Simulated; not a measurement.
# Cd_Ca in CaO (Fm-3m), charge −1

Aim: the structure, spin and electronic states of Cd_Ca in CaO (Fm-3m) with charge −1. The model is a cell of 54 host atoms with 1 Ca taken out and 1 Cd put in.

Method: plane-wave PAW DFT, r2SCAN; relaxation and single points of a defect supercell at fixed charge in a uniform background.

## Step 1: Starting point

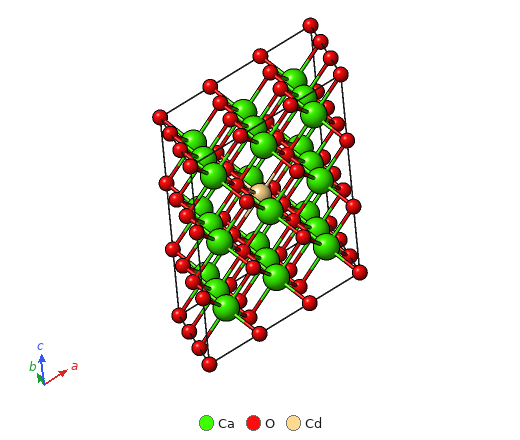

Start, viewed slightly off an axis; calcium green, oxygen red, cadmium orange. Bonds to atoms that aren't drawn are left out. Some periodic images of atoms are drawn too.

The cell holds 54 atoms: 26 Ca, 27 O and 1 Cd. Cell: a = 10.173 Å, b = 10.173 Å, c = 10.173 Å, α = 60.0°, β = 60.0°, γ = 60.0°. It derives from CaO (space group Fm-3m). Nearest the centre at fractional (0.667, 0.667, 0.333): Cd51 at 0.00 Å, O28 at 2.40 Å, O44 at 2.40 Å, O32 at 2.40 Å, O34 at 2.40 Å, O46 at 2.40 Å, O50 at 2.40 Å, Ca21 at 3.39 Å. The cell carries charge −1.

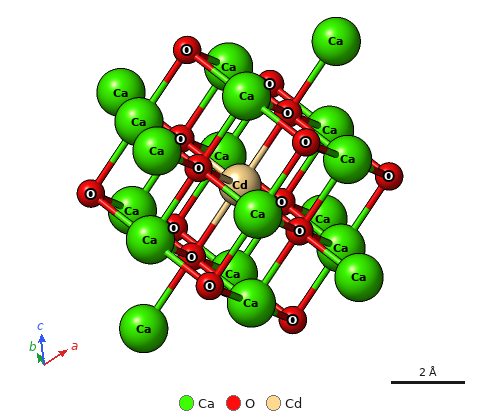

The atoms within 5 Å of the centre.

Known beforehand: the electronic dielectric constant, 3.85, and the static one, 16.67, computed on the host (DFPT, PBEsol, on the r2SCAN cell), and a cell off the functional's own equilibrium shifts the ionic part.

The cell's shortest repeat is 10.2 Å.

Spin is on, and the cell's moment is fixed at 1 μB.

## Step 2: Relaxation, r2SCAN

Each atom starts 0.05 Å or so off its site in a random direction: a symmetric start keeps its symmetry, and would miss off-centre moves and Jahn–Teller distortions. Forces are taken at one point at (¼, ¼, ¼). The cell holds 1 electron more than the neutral one, with a uniform background that keeps it neutral on the whole. The electron count is odd, so at least one spin is unpaired; this run locks the moment at 1 μB.

qm1_M1.relax/input.yaml reads:

```yaml
crystal:
  lattice:
    - [0.0, 7.19307716, 7.19307716]
    - [7.19307716, 0.0, 7.19307716]
    - [7.19307716, 7.19307716, 0.0]
  atoms:
    - { symbol: Ca, position: [0.0, 0.0, 0.0] }
    - { symbol: O, position: [0.16666667, 0.16666667, 0.16666667] }
    - { symbol: Ca, position: [0.0, 0.0, 0.33333333] }
    - { symbol: O, position: [0.16666667, 0.16666667, 0.5] }
    - { symbol: Ca, position: [0.0, 0.0, 0.66666667] }
    - { symbol: O, position: [0.16666667, 0.16666667, 0.83333333] }
    - { symbol: Ca, position: [0.0, 0.33333333, 0.0] }
    - { symbol: O, position: [0.16666667, 0.5, 0.16666667] }
    - { symbol: Ca, position: [0.0, 0.33333333, 0.33333333] }
    - { symbol: O, position: [0.16666667, 0.5, 0.5] }
    - { symbol: Ca, position: [0.0, 0.33333333, 0.66666667] }
    - { symbol: O, position: [0.16666667, 0.5, 0.83333333] }
    - { symbol: Ca, position: [0.0, 0.66666667, 0.0] }
    - { symbol: O, position: [0.16666667, 0.83333333, 0.16666667] }
    - { symbol: Ca, position: [0.0, 0.66666667, 0.33333333] }
    - { symbol: O, position: [0.16666667, 0.83333333, 0.5] }
    - { symbol: Ca, position: [0.0, 0.66666667, 0.66666667] }
    - { symbol: O, position: [0.16666667, 0.83333333, 0.83333333] }
    - { symbol: Ca, position: [0.33333333, 0.0, 0.0] }
    - { symbol: O, position: [0.5, 0.16666667, 0.16666667] }
    - { symbol: Ca, position: [0.33333333, 0.0, 0.33333333] }
    - { symbol: O, position: [0.5, 0.16666667, 0.5] }
    - { symbol: Ca, position: [0.33333333, 0.0, 0.66666667] }
    - { symbol: O, position: [0.5, 0.16666667, 0.83333333] }
    - { symbol: Ca, position: [0.33333333, 0.33333333, 0.0] }
    - { symbol: O, position: [0.5, 0.5, 0.16666667] }
    - { symbol: Ca, position: [0.33333333, 0.33333333, 0.33333333] }
    - { symbol: O, position: [0.5, 0.5, 0.5] }
    - { symbol: Ca, position: [0.33333333, 0.33333333, 0.66666667] }
    - { symbol: O, position: [0.5, 0.5, 0.83333333] }
    - { symbol: Ca, position: [0.33333333, 0.66666667, 0.0] }
    - { symbol: O, position: [0.5, 0.83333333, 0.16666667] }
    - { symbol: Ca, position: [0.33333333, 0.66666667, 0.33333333] }
    - { symbol: O, position: [0.5, 0.83333333, 0.5] }
    - { symbol: Ca, position: [0.33333333, 0.66666667, 0.66666667] }
    - { symbol: O, position: [0.5, 0.83333333, 0.83333333] }
    - { symbol: Ca, position: [0.66666667, 0.0, 0.0] }
    - { symbol: O, position: [0.83333333, 0.16666667, 0.16666667] }
    - { symbol: Ca, position: [0.66666667, 0.0, 0.33333333] }
    - { symbol: O, position: [0.83333333, 0.16666667, 0.5] }
    - { symbol: Ca, position: [0.66666667, 0.0, 0.66666667] }
    - { symbol: O, position: [0.83333333, 0.16666667, 0.83333333] }
    - { symbol: Ca, position: [0.66666667, 0.33333333, 0.0] }
    - { symbol: O, position: [0.83333333, 0.5, 0.16666667] }
    - { symbol: Ca, position: [0.66666667, 0.33333333, 0.33333333] }
    - { symbol: O, position: [0.83333333, 0.5, 0.5] }
    - { symbol: Ca, position: [0.66666667, 0.33333333, 0.66666667] }
    - { symbol: O, position: [0.83333333, 0.5, 0.83333333] }
    - { symbol: Ca, position: [0.66666667, 0.66666667, 0.0] }
    - { symbol: O, position: [0.83333333, 0.83333333, 0.16666667] }
    - { symbol: Cd, position: [0.66666667, 0.66666667, 0.33333333] }
    - { symbol: O, position: [0.83333333, 0.83333333, 0.5] }
    - { symbol: Ca, position: [0.66666667, 0.66666667, 0.66666667] }
    - { symbol: O, position: [0.83333333, 0.83333333, 0.83333333] }
  host:
    repeats: [3, 3, 3]
    atoms:
      - { symbol: Ca, position: [0.0, 0.0, 0.0] }
      - { symbol: O, position: [0.5, 0.5, 0.5] }
total_charge: -1
basis:
  ecutwfc: 500
  xc_grid: 2
hamiltonian:
  xc: r2scan
  pseudopotentials: { kind: paw, paw: { folder: soft_1 } }
kpoints:
  mp_grid: { grid: [1, 1, 1], shift: [0.25, 0.25, 0.25] }
magnetization:
  spin_polarized: true
  initial_magnetization: 1
  spin_locking: { lock_magnetization: hard }
scf:
  occupations: { method: fixed }
  max_iter: 60
output:
  forces: true
  charged_corrections:
    epsilon: 3.85
    static_epsilon: 16.67
    defect_position: [0.666667, 0.666667, 0.333333]
relax:
  f_tol: 0.02
  max_steps: 80
  random_displacement: { amplitude: 0.05, seed: 8338 }
checkpoint:
  write: "../qm1_M1.relax.run"
  compress: false
  write_wavefunctions: true
  write_every: 100000
```

The run is started by

```console
$ dft run input.yaml --threads 4 --pin off --max-ram 15073MiB --backend cpu --events-out ev --progress --plain --runs-dir out
```

Numbers of over 12 decimals in the logs are rounded to 6 here.

What it wrote:

```text
[... repeated set-up lines and file paths are left out, and long positions are rounded to six places ...]
Warning: This run holds its total moment fixed (magnetization.spin_locking.lock_magnetization: hard) and mixes its density by anderson or broyden (scf.mixing.algorithm, typed or taken by auto). [...]
Engine: dft, aarch64-unknown-linux-gnu
Pseudopotentials: kind: paw
Pseudopotential: Ca, paw, valence charge 10, recommended cutoff 500 eV (meta_gga), soft_1/Ca.paw
Pseudopotential: O, paw, valence charge 6, recommended cutoff 500 eV (meta_gga), soft_1/O.paw
Pseudopotential: Cd, paw, valence charge 20, recommended cutoff 500 eV (meta_gga), soft_1/Cd.paw
Functional definition: r2SCAN
  parameter k0 = 0.174
  parameter k1 = 0.065
  parameter a1 = 4.9479
  exchange = r2scan_x(k0 = k0, k1 = k1, a1 = a1)
  correlation = r2scan_c
Crystal: 54 atoms, lattice volume = 744.345 Å³
Basis set: ecut = 500 eV, 18883 PW (Γ), exchange–correlation on 150×150×150 points (8 copies of the dense FFT grid, shifted against one another)
Bands: 276, of which v1, the nominal top of the filled ones, is band 222 counted from 1 (221 counted from 0)
Symmetry: 1 space group operations
k-points: 1
Non-local potential: Ca, projectors of the file, l = 0: 3, l = 1: 2, l = 2: 2
Non-local potential: O, projectors of the file, l = 0: 2, l = 1: 2, l = 2: 1
Non-local potential: Cd, projectors of the file, l = 0: 3, l = 1: 2, l = 2: 2, l = 3: 1
PAW form: soft (Blöchl's): semilocal exchange-correlation on the pseudo side does not see the compensation charge
PAW frozen core: Ca, regenerated for the run's functional (the file was generated under x = pbe(κ = 0.804, μ = 0.219515), c = pbe(β = 0.066725))
PAW frozen core: O, regenerated for the run's functional (the file was generated under x = pbe(κ = 0.804, μ = 0.219515), c = pbe(β = 0.066725))
PAW frozen core: Cd, regenerated for the run's functional (the file was generated under x = pbe(κ = 0.804, μ = 0.219515), c = pbe(β = 0.066725))
PAW one-centre angular grid: Ca, 302 points (default); XC on 160 Gauss nodes
PAW one-centre angular grid: O, 302 points (default); XC on 160 Gauss nodes
PAW one-centre angular grid: Cd, 590 points (default); XC on 160 Gauss nodes
Initial density: superposition of atomic densities (chi_scale 0.1, normalization cell, long waves kept (reshape's long-wave potential 0.04 eV rms))
Starting moments: Σ|m| = 1 μB on 54 of 54 sites
Initial wavefunctions: pseudopotential atomic-orbital guess
Functional: x = r2scan, c = r2scan; τ floored in thin density (d = 2e-4 eV/Å³)
SCF iter   1: F=—  HF=-71075.554346 eV  |F-HF|=—  |Δ(HF+E_count)|=         —  Δρ=4.54e-2 (↑4.54e-2 ↓4.46e-2)  dr2=5.47e1  dr2_τ=3.06e-1  dr2_m=9.27e-3  M=1.000 μB ∫|m|=1.009 μB  β_m=1.20  ethr=3.10e-3  ⟨swp⟩=5.0  Hψ=1710  notcnv=0  defer=108
preconditioner: auto → Resta (q_TF=auto, 2.502 Å⁻¹)  ε∞=3.2  [insulator: Δε(μ)=0.003 eV  Ē_g=17.858 eV  n_scr=180 (ndim 8)  ℏωp=26.6 eV  f_vac=0.000  ε∞_Penn≈3.2]
spin=Collinear: Resta preconditioning applied to the charge; magnetization (m = ρ↑ − ρ↓) channel mixes plain (no charge-response kernel on spin).
SCF iter   2: F=—  HF=-71069.425838 eV  |F-HF|=—  |Δ(HF+E_count)|=    6.13e0  Δρ=1.89e-2 (↑1.89e-2 ↓1.88e-2)  dr2=1.16e1  dr2_τ=2.24e-1  dr2_m=5.63e-4  M=1.000 μB ∫|m|=1.049 μB  β_m=1.20  ethr=3.10e-3  ⟨swp⟩=3.0  Hψ=1202  notcnv=0  defer=104  κ⁻¹=1.0e0(r=1)
SCF iter   3: F=—  HF=-71068.993906 eV  |F-HF|=—  |Δ(HF+E_count)|=   4.32e-1  Δρ=1.17e-2 (↑1.17e-2 ↓1.17e-2)  dr2=4.84e0  dr2_τ=4.90e-2  dr2_m=8.78e-5  M=1.000 μB ∫|m|=1.084 μB  β_m=1.20  ethr=2.63e-3  ⟨swp⟩=2.5  Hψ=797  notcnv=0  defer=104  κ⁻¹=3.5e-2(r=2)
SCF iter   4: F=—  HF=-71070.024654 eV  |F-HF|=—  |Δ(HF+E_count)|=    1.03e0  Δρ=4.49e-3 (↑4.48e-3 ↓4.49e-3)  dr2=5.41e-1  dr2_τ=8.10e-3  dr2_m=2.92e-4  M=1.000 μB ∫|m|=1.121 μB  β_m=1.20  ethr=1.09e-3  ⟨swp⟩=3.5  Hψ=952  notcnv=0  defer=102  κ⁻¹=7.3e-3(r=3)
SCF iter   5: F=—  HF=-71070.195788 eV  |F-HF|=—  |Δ(HF+E_count)|=   1.71e-1  Δρ=5.03e-3 (↑5.03e-3 ↓2.69e-3)  dr2=7.77e-1  dr2_τ=8.51e-3  dr2_m=3.53e-2  M=1.000 μB ∫|m|=1.086 μB  β_m=1.20  ethr=1.22e-4  ⟨swp⟩=3.5  Hψ=767  notcnv=0  defer=102  κ⁻¹=6.4e-3(r=4)
SCF iter   6: F=—  HF=-71070.193210 eV  |F-HF|=—  |Δ(HF+E_count)|=   2.58e-3  Δρ=4.72e-3 (↑4.72e-3 ↓2.63e-3)  dr2=7.20e-1  dr2_τ=7.37e-3  dr2_m=2.86e-2  M=1.000 μB ∫|m|=1.080 μB  β_m=1.20  ethr=1.22e-4  ⟨swp⟩=1.5  Hψ=457  notcnv=0  defer=102  κ⁻¹=1.4e-5(r=5)
SCF iter   7: F=—  HF=-71070.178694 eV  |F-HF|=—  |Δ(HF+E_count)|=   1.45e-2  Δρ=2.73e-3 (↑2.73e-3 ↓1.74e-3)  dr2=1.43e-1  dr2_τ=2.41e-3  dr2_m=6.79e-3  M=1.000 μB ∫|m|=1.108 μB  β_m=1.20  ethr=1.22e-4  ⟨swp⟩=3.0  Hψ=635  notcnv=0  defer=105  κ⁻¹=8.3e-6(r=6)
SCF iter   8: F=—  HF=-71070.218154 eV  |F-HF|=—  |Δ(HF+E_count)|=   3.95e-2  Δρ=2.56e-3 (↑2.56e-3 ↓5.24e-4)  dr2=1.76e-1  dr2_τ=1.70e-3  dr2_m=1.10e-2  M=1.000 μB ∫|m|=1.104 μB  β_m=1.20  ethr=3.23e-5  ⟨swp⟩=3.0  Hψ=602  notcnv=0  defer=105  κ⁻¹=8.3e-6(r=7)
SCF iter   9: F=—  HF=-71070.208398 eV  |F-HF|=—  |Δ(HF+E_count)|=   9.76e-3  Δρ=1.69e-3 (↑1.69e-3 ↓3.00e-4)  dr2=8.56e-2  dr2_τ=7.48e-4  dr2_m=4.83e-3  M=1.000 μB ∫|m|=1.098 μB  β_m=1.20  ethr=3.23e-5  ⟨swp⟩=2.5  Hψ=630  notcnv=0  defer=105  κ⁻¹=5.9e-6(r=8)
SCF iter  10: F=—  HF=-71070.202856 eV  |F-HF|=—  |Δ(HF+E_count)|=   5.54e-3  Δρ=1.07e-3 (↑1.07e-3 ↓2.28e-4)  dr2=3.42e-2  dr2_τ=2.97e-4  dr2_m=1.81e-3  M=1.000 μB ∫|m|=1.095 μB  β_m=1.20  ethr=1.93e-5  ⟨swp⟩=2.5  Hψ=698  notcnv=0  defer=105  κ⁻¹=2.7e-5(r=8)
SCF iter  11: F=—  HF=-71070.200341 eV  |F-HF|=—  |Δ(HF+E_count)|=   2.52e-3  Δρ=3.11e-4 (↑3.11e-4 ↓1.71e-4)  dr2=2.86e-3  dr2_τ=2.50e-5  dr2_m=1.13e-4  M=1.000 μB ∫|m|=1.091 μB  β_m=1.20  ethr=7.72e-6  ⟨swp⟩=3.0  Hψ=632  notcnv=0  defer=105  κ⁻¹=2.7e-5(r=8)
SCF iter  12: F=—  HF=-71070.201970 eV  |F-HF|=—  |Δ(HF+E_count)|=   1.63e-3  Δρ=2.18e-4 (↑2.18e-4 ↓1.09e-4)  dr2=1.53e-3  dr2_τ=1.47e-5  dr2_m=7.28e-5  M=1.000 μB ∫|m|=1.091 μB  β_m=1.20  ethr=6.45e-7  ⟨swp⟩=2.0  Hψ=556  notcnv=0  defer=105  κ⁻¹=1.9e-5(r=8)
SCF iter  13: F=—  HF=-71070.201962 eV  |F-HF|=—  |Δ(HF+E_count)|=   8.34e-6  Δρ=1.01e-4 (↑1.01e-4 ↓5.32e-5)  dr2=2.70e-4  dr2_τ=2.31e-6  dr2_m=1.24e-5  M=1.000 μB ∫|m|=1.090 μB  β_m=1.20  ethr=3.46e-7  ⟨swp⟩=2.5  Hψ=627  notcnv=0  defer=105  κ⁻¹=3.1e-5(r=8)
SCF iter  14: F=—  HF=-71070.201964 eV  |F-HF|=—  |Δ(HF+E_count)|=   2.72e-6  Δρ=4.34e-5 (↑4.34e-5 ↓3.35e-5)  dr2=5.73e-5  dr2_τ=4.23e-7  dr2_m=1.11e-6  M=1.000 μB ∫|m|=1.090 μB  β_m=1.20  ethr=6.10e-8  ⟨swp⟩=2.0  Hψ=622  notcnv=0  defer=105  κ⁻¹=1.0e-5(r=8)
[...]
SCF iter   2: F=—  HF=-71071.204924 eV  |F-HF|=—  |Δ(HF+E_count)|=   3.77e-3  Δρ=1.58e-4 (↑1.57e-4 ↓1.58e-4)  dr2=6.40e-4  dr2_τ=1.22e-5  dr2_m=1.83e-6  M=1.000 μB ∫|m|=1.110 μB  β_m=1.20  ethr=4.50e-7  ⟨swp⟩=2.5  Hψ=1041  notcnv=0  defer=104  κ⁻¹=1.0e0(r=1)
SCF iter   3: F=—  HF=-71071.204849 eV  |F-HF|=—  |Δ(HF+E_count)|=   7.56e-5  Δρ=9.23e-5 (↑8.90e-5 ↓9.23e-5)  dr2=1.84e-4  dr2_τ=3.75e-6  dr2_m=3.28e-7  M=1.000 μB ∫|m|=1.110 μB  β_m=1.20  ethr=1.44e-7  ⟨swp⟩=2.0  Hψ=626  notcnv=0  defer=102  κ⁻¹=2.8e-2(r=2)
SCF iter   4: F=—  HF=-71071.204877 eV  |F-HF|=—  |Δ(HF+E_count)|=   2.80e-5  Δρ=3.46e-5 (↑3.46e-5 ↓3.36e-5)  dr2=2.02e-5  dr2_τ=5.66e-7  dr2_m=1.05e-7  M=1.000 μB ∫|m|=1.110 μB  β_m=1.20  ethr=4.16e-8  ⟨swp⟩=2.0  Hψ=826  notcnv=0  defer=99  κ⁻¹=1.6e-3(r=3)
SCF iter   5: F=—  HF=-71071.206290 eV  |F-HF|=—  |Δ(HF+E_count)|=   1.41e-3  Δρ=1.69e-5 (↑1.64e-5 ↓1.69e-5)  dr2=5.73e-6  dr2_τ=1.38e-7  dr2_m=4.01e-8  M=1.000 μB ∫|m|=1.110 μB  β_m=1.20  ethr=4.55e-9  ⟨swp⟩=2.0  Hψ=632  notcnv=0  defer=99  κ⁻¹=4.3e-4(r=4)
SCF iter   6: F=—  HF=-71071.206291 eV  |F-HF|=—  |Δ(HF+E_count)|=   1.20e-6  Δρ=6.05e-6 (↑6.05e-6 ↓5.72e-6)  dr2=9.24e-7  dr2_τ=1.95e-8  dr2_m=1.16e-8  M=1.000 μB ∫|m|=1.110 μB  β_m=1.20  ethr=1.29e-9  ⟨swp⟩=2.0  Hψ=890  notcnv=0  defer=99  κ⁻¹=1.2e-4(r=5)
SCF iter   7: F=—  HF=-71071.206291 eV  |F-HF|=—  |Δ(HF+E_count)|=   2.23e-7  Δρ=2.81e-6 (↑2.81e-6 ↓2.66e-6)  dr2=1.36e-7  dr2_τ=4.20e-9  dr2_m=1.01e-9  M=1.000 μB ∫|m|=1.110 μB  β_m=1.20  ethr=2.09e-10  ⟨swp⟩=2.0  Hψ=649  notcnv=0  defer=99  κ⁻¹=1.9e-5(r=6)
SCF iter   8: F=-71071.206291 eV  HF=-71071.206291 eV  |F-HF|=1.45e-8  |Δ(HF+E_count)|=   4.85e-8  Δρ=1.83e-6 (↑1.76e-6 ↓1.83e-6)  dr2=4.47e-8  dr2_τ=1.48e-9  dr2_m=1.55e-10  M=1.000 μB ∫|m|=1.110 μB  ethr=2.26e-11  ⟨swp⟩=3.0  Hψ=1174  notcnv=0
SCF 7 converged in 8 iterations: F = -71071.206291 eV  dr2 = 4.47e-8
relax step   7: F+E_penalty+E_count = -71071.20629099 eV  Δ(F+E_penalty+E_count) = -2.204e-3 eV  max|allowed force component| = 5.821e-3 eV/Å  Δτ_max = 0.0092 Å  (8 SCF iters, accepted)
NSCF: frozen V_eff on 1 k-points
the band table was solved once a step of the walk had ended and its energy, with any forces and stress, was formed, with the checks that follow a solve (2524 applications of the Hamiltonian). They found nothing against the state; [...]
iter 1 solved again at ethr=1.01e-11 eV; its pass at ethr=3.10e-3 eV (dr2=4.49e-8 eV) is discarded
SCF iter   1: F=—  HF=-71071.206291 eV  |F-HF|=—  |Δ(HF+E_count)|=         —  Δρ=1.84e-6 (↑1.76e-6 ↓1.84e-6)  dr2=4.48e-8  dr2_τ=1.49e-9  dr2_m=1.54e-10  M=1.000 μB ∫|m|=1.110 μB  β_m=1.20  ethr=1.01e-11  ⟨swp⟩=1.0  Hψ=1536  notcnv=0
SCF iter   2: F=-71071.206291 eV  HF=-71071.206291 eV  |F-HF|=1.02e-8  |Δ(HF+E_count)|=   8.95e-9  Δρ=1.31e-6 (↑1.31e-6 ↓1.30e-6)  dr2=2.47e-8  dr2_τ=8.42e-10  dr2_m=6.78e-12  M=1.000 μB ∫|m|=1.110 μB  ethr=1.01e-11  ⟨swp⟩=2.0  Hψ=1003  notcnv=0
SCF 8 converged in 2 iterations: F = -71071.206291 eV  dr2 = 2.47e-8
NSCF: frozen V_eff on 1 k-points
the band table was solved once a step of the walk had ended and its energy, with any forces and stress, was formed, with the checks that follow a solve (1752 applications of the Hamiltonian). They found nothing against the state; [...]
SCF converged after 2 iterations
Stability not checked: this state was not tested for a lower state beside it, because the mixer in use, unlike msr1, does not test its closes by its own steps (another_mixer; see scf.mixing.algorithm and scf.lower_state_search)
Magnetization: 1.0000 μB (222.0000 up, 221.0000 down)
Absolute magnetization: 1.1203 μB (∫|ρ↑−ρ↓|, with the PAW one-centre terms)
Spin contamination: 0.0023 ħ² per cell (⟨S²⟩ above its minimum at these occupations)
Per-site moments (μB) at R_I (Å): [(0.00344673, 0.929741), (0.000406148, 0.987468), (0.000148226, 0.987335), [... 51 left out ...]
Free energy (F): -71071.206291 eV
Harris-Foulkes:  -71071.206291 eV  (|F-HF|=1.02e-8)
Internal energy: -71071.206291 eV  (E = F + TS)
E sigma→0 (E₀):  -71071.206291 eV
Fermi energy:    11.255129 (↑ 11.255129, ↓ 7.583785) eV
--- Per-component energies (eV) ---
  E_band       = -3362.286353
  E_kinetic    = 11726.495593
  E_local      = -26974.030665  (includes V_loc(G=0)·N_el)
  E_nonlocal   = 3850.135236
  E_hartree    = 9454.210014
  E_xc         = -5434.825769
  E_vxc        = -7745.129264  (∫ρ·V_xc dr)
  E_paw        = -31219.553095  (= ΣΔE_a)
  E_vpaw       = -3605.447661  (= ΣTr[D̂ρ^β])
  E_aug_tail   = 0.007338  (compensation charges beyond the density's cutoff)
  E_vtau       = 477.263357  (kinetic-family band-sum trace: ∫τ·v_τ [+ j·A + Jᵃ·Aᵃ] dr)
  E_ewald      = -32466.480462
  E_core_change = -7.164479  (= ΣΔE_core)
  E_smearing   = -0.000000  (= −TS)
  E_closure    = -0.000000  (closes the sum)
  E_deformation_potential = -19.277083  (in the stress; not in F)
  Σ components = -71071.206291   (vs F -71071.206291, Δ=0.00e0)
--- Forces (eV/Å), atoms counted from 1 ---
  atom   1  Ca     0.00036821    -0.00116221     0.00044333
  atom   2  O      0.00082808     0.00007118     0.00092351
  [... 25 atoms left out ...]
  atom  28  O     -0.00076492    -0.00024716     0.00108617
  [... 3 atoms left out ...]
  atom  32  O      0.00004218     0.00119513     0.00189971
  atom  33  Ca     0.00020820    -0.00038158     0.00053630
  atom  34  O      0.00056263     0.00012279     0.00146614
  atom  35  Ca     0.00007345     0.00016298    -0.00064588
  [... 8 atoms left out ...]
  atom  44  O      0.00051038     0.00179833     0.00114445
  atom  45  Ca    -0.00455188    -0.00015485    -0.00305239
  atom  46  O     -0.00236829    -0.00259223     0.00171171
  [... 3 atoms left out ...]
  atom  50  O     -0.00044163     0.00125942    -0.00017273
  atom  51  Cd     0.00035376    -0.00420028     0.00044987
  [... 3 atoms left out ...]
  max |Σ_I F_I| component: 7.83e-2 eV/Å
--- Charged-cell corrections in eV (Makov–Payne, q = -1.000 e, ε = 16.670) ---
  F (periodic)     = -71071.206291  (uncorrected; the corrections below are reported, never added to it)
  E_corr1          = +0.137647  (monopole, q²α_M/2εL)
  F Makov-Payne    = -71071.068644  (F + E_corr1; no measured alignment; for a localised charge, not one spread in a band: unchecked)
  no potential alignment in this run, which stands beside a crystal: run the host's input off dft write-host-input, and read the two finished runs by dft place-levels (neither reads a slab, a wire or a sheet, whose cell leaves a vacuum)
--- Band table (eV) ---
  k-point 0 ↑: bands = ["-94.9057", "-55.0586", "-55.0578", "-55.0577", [... 268 left out ...] "15.9876", "15.9916", "16.0095", "16.0097"]
  k-point 0 ↓: bands = ["-94.8831", "-55.0342", "-55.0339", "-55.0339", [... 268 left out ...] "15.9911", "15.9992", "16.0155", "16.0156"]
--- Relaxed structure (7 steps of the walk, 6 accepted, 0 SCFs on fresh bases) ---
  F+E_penalty+E_count = -71071.20629099 eV   max|allowed force component| = 5.821e-3 eV/Å
  atoms:
    - { symbol: Ca, position: [0.002556, 0.001677, -0.002311] }
    - { symbol: O, position: [0.167898, 0.167061, 0.166340] }
    [... 25 atoms left out ...]
    - { symbol: O, position: [0.489765, 0.488990, 0.510401] }
    [... 3 atoms left out ...]
    - { symbol: O, position: [0.489840, 0.844963, 0.154410] }
    - { symbol: Ca, position: [0.336878, 0.667016, 0.332382] }
    - { symbol: O, position: [0.489874, 0.845044, 0.510391] }
    - { symbol: Ca, position: [0.336776, 0.667039, 0.663437] }
    [... 8 atoms left out ...]
    - { symbol: O, position: [0.845789, 0.489046, 0.154351] }
    - { symbol: Ca, position: [0.667827, 0.336120, 0.332383] }
    - { symbol: O, position: [0.845863, 0.489069, 0.510441] }
    [... 3 atoms left out ...]
    - { symbol: O, position: [0.845833, 0.845055, 0.154418] }
    - { symbol: Cd, position: [0.667887, 0.666932, 0.332511] }
    [... 3 atoms left out ...]
```

Elapsed: 5.5 min, on 4 threads of Arm Neoverse V1, shared host; peak memory 3.3 GiB.

[end of part 1 of 2]

[Logs are printed without paths, hosts, clocks, repeated set-up lines and the standing remarks that a program may print on its own settings, such as how far it seeks lower states.]

[Hosts, paths, dates, database ids (printed as entryN), source tags and the programs' standing remarks are cut or masked in the printed files.]

[A defect's name tells the site on which it was built; relaxed atoms can leave that site.]

[For some hosts the program warned that the k-mesh of the response run may be too coarse for force constants and the static dielectric constant; such warnings are not shown here.]
